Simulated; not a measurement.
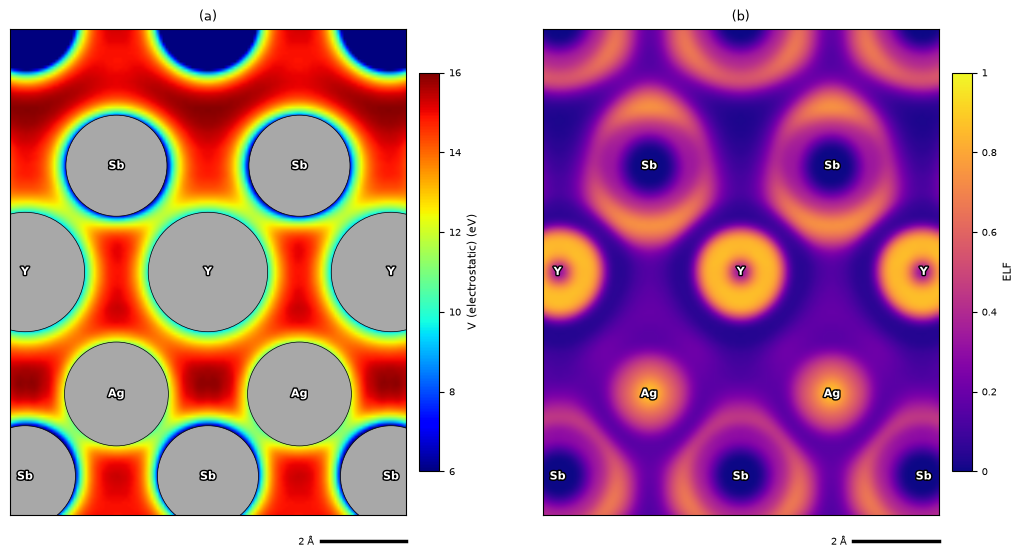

YAgSb$_{2}$. (a) electrostatic potential (local pseudopotential plus Hartree) felt by an electron; (b) ELF on the (100) plane of the conventional cell. Grey discs cover the atomic cores in the potential map.

Space group P4/nmm; a structure from a database of computed crystals, not necessarily the ambient phase; started from the database_129 prototype, which need not be the ambient phase.

Computed with an electronic-structure code, DFT r2SCAN, scalar-relativistic, plane waves, PAW.

Input

```
crystal:
  lattice:
    - [4.28924692, 0.0, 0.0]
    - [0.0, 4.28924692, 0.0]
    - [0.0, 0.0, 10.71385767]
  atoms:
    - { symbol: "Y", position: [0.0, 0.5, 0.76779883] }
    - { symbol: "Y", position: [0.5, 0.0, 0.23220117] }
    - { symbol: Ag, position: [0.0, 0.0, 0.5] }
    - { symbol: Ag, position: [0.5, 0.5, 0.5] }
    - { symbol: Sb, position: [0.0, 0.0, 0.0] }
    - { symbol: Sb, position: [0.5, 0.5, 0.0] }
    - { symbol: Sb, position: [0.0, 0.5, 0.3202991] }
    - { symbol: Sb, position: [0.5, 0.0, 0.6797009] }
basis:
  ecutwfc: 500
kpoints:
  mp_grid: { grid: [10, 10, 4] }
hamiltonian:
  xc: r2scan
scf:
  occupations: { method: gaussian, width: 0.1 }
output:
  forces: true
  stress: true
  eigenvalues: true
  write_density: true
  write_potential: true
  elf: true
  volumetric_format: npy
relax:
  adjacent_minimum: "off"
  f_tol: 0.01
  max_steps: 80
  cell: { stress_tol: 0.05 }
```

Launched as:

```sh
dft run input.yaml --threads 1 --pin off --max-ram 2560MiB --backend cpu --events-out ev --progress --plain --runs-dir out
```

Below, planes, directions and counts refer to the conventional cell (a = 4.29 Å, b = 4.29 Å, c = 10.70 Å, α = 90.00°, β = 90.00°, γ = 90.00°).

The fields are those of the run's last geometry, not of the input's.

Q: Interpret the plot.

A:
- Atoms in the plane: Y, Ag and Sb.
- Ag–Sb (2.89 Å): the ELF is about 0.35 at the midpoint; no shared electron pair shows on this line.
- Y–Sb (3.29 Å): the ELF peaks at about 0.65 in the valence shell of Sb, 1.4 Å from its nucleus, and drops to about 0.10 between the two atoms.
- The features right at Y and Ag lie inside the PAW spheres, where the map follows smoothed inner orbitals and isn't to be read closely.
- Outside the cores the potential energy rises away from the atoms and is highest about 2.1 Å from the nearest atoms; its zero is arbitrary.

Q: Does the calculation give a band gap?

A: It is metallic or semimetallic at this level of theory: no gap opens.

Run time: the r2SCAN cell relaxation behind this (8 atoms in its input) took 7.6 min of wall time on one thread of Arm Neoverse V2, with a peak memory of 1.2 GiB. The host was shared with other jobs. The program was a development build.
